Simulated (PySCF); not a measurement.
**The bond of GeS, level by level**

Aim: find the lowest electronic state of GeS, scan its bond at several levels of theory, and get bond length, wavenumber and dissociation energy from each curve.

Program: PySCF 2.14.0. Level of theory: Ge def2-TZVPP, S def2-TZVPP, no relativity. These are calculated values, not measurements.

**1. Input**

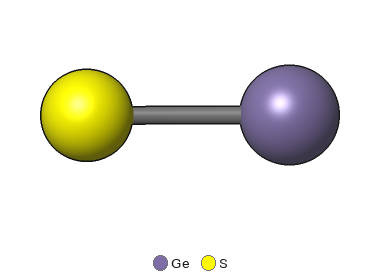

The two atoms at the starting distance (germanium purple, sulfur yellow).

A driver script around PySCF takes these settings:

```
atoms                         : Ge, S
charge                        : 0
basis                         : Ge def2-TZVPP, S def2-TZVPP
Hamiltonian                   : no relativity
basis functions               : 90
electrons treated             : 48
masses in u                   : 73.9212, 31.9721
levels                        : PBE0, PBE, r²SCAN, M06, M06-2X, TPSSh, PW91, ωB97M-V, HF, MP2, SCS-MP2, CCSD, CCSD(T)
grid                          : 80 radial by 434 angular points
occupations                   : held fixed by the projection of orbital angular momentum
dissociation limit            : Ge + S, each in its ground configuration
starting distance in angstrom : 2.145
values of 2S to try           : 0, 2, 4
```

Run with:

```
OMP_NUM_THREADS=1 python dia.py task.json out
```

After this run come: First curve: PBE0; Higher solutions at PBE0; PBE; r²SCAN (meta-GGA); M06 (hybrid meta-GGA); M06-2X (hybrid meta-GGA); TPSSh (hybrid meta-GGA); PW91; ωB97M-V (range-separated hybrid); RHF; Adding correlation.

**Question.** What will these runs give? Wanted: for each run, Re; ωe; De; μ.

As calculated:

Lowest PBE0 solution found, without spin–orbit coupling: ¹Σ⁺ (singlet), closed shell. State 2 has its PBE0 minimum 2.62 eV higher. State 3 has its PBE0 minimum 5.33 eV higher. The other levels ran on the lowest alone.

| level | Re (Å) | ωe (cm⁻¹) | De (eV) | μ (D) |
| --- | --- | --- | --- | --- |
| RHF | 1.998 | 633 | 3.26 | -2.70 |
| RHF-MP2 | 2.021 | 586 | 5.75 | n/a |
| RHF-SCS-MP2 | 2.022 | 587 | 5.60 | n/a |
| RHF-CCSD | 2.015 | 600 | 5.21 | n/a |
| RHF-CCSD(T) | 2.029 | 575 | 5.53 | n/a |
| PBE | 2.038 | 559 | 6.00 | -2.07 |
| PW91 | 2.037 | 559 | 6.03 | -2.07 |
| r²SCAN | 2.019 | 584 | 5.82 | -2.03 |
| TPSSh | 2.021 | 580 | 5.70 | -2.14 |
| PBE0 | 2.014 | 593 | 5.66 | -2.21 |
| M06 | 2.023 | 583 | 6.00 | -2.37 |
| M06-2X | 2.015 | 603 | 5.56 | -2.43 |
| ωB97M-V | 2.005 | 610 | 5.73 | -2.31 |
| measured | 2.012086 | 575.8 | n/a | n/a |

De is counted to Ge + S in their ground configurations. A positive dipole means Ge(−)S(+).

Measured values: Huber and Herzberg, Constants of Diatomic Molecules, 1979.

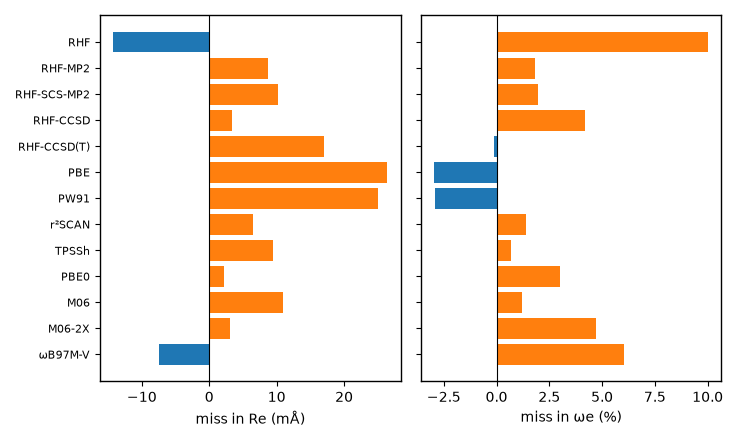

How far each level lies from the measured constants.

What this shows: Against the measured constants, the bond length is nearest at PBE0 (+2 mÅ) and farthest at PBE (+26 mÅ); the wavenumber is nearest at RHF-CCSD(T) (-0.1 %) and farthest at RHF (+10.0 %). Hartree–Fock falls on the short and stiff side, its usual fault. PBE gives a bond that is too long and too soft, as GGAs tend to. Among the levels with a De in the table, it runs from 3.26 eV (RHF) to 6.03 eV (PW91).

Correlated steps freeze 14 core orbitals. T1 is 0.020 near the minimum (highest on the curve 0.037), which may point to more than one leading configuration.

**Sources of the measured values.**

Huber and Herzberg, Constants of Diatomic Molecules, 1979 reports, for the gas: bond length Re 2.01209 Å; harmonic wavenumber ωe 575.8 cm⁻¹.
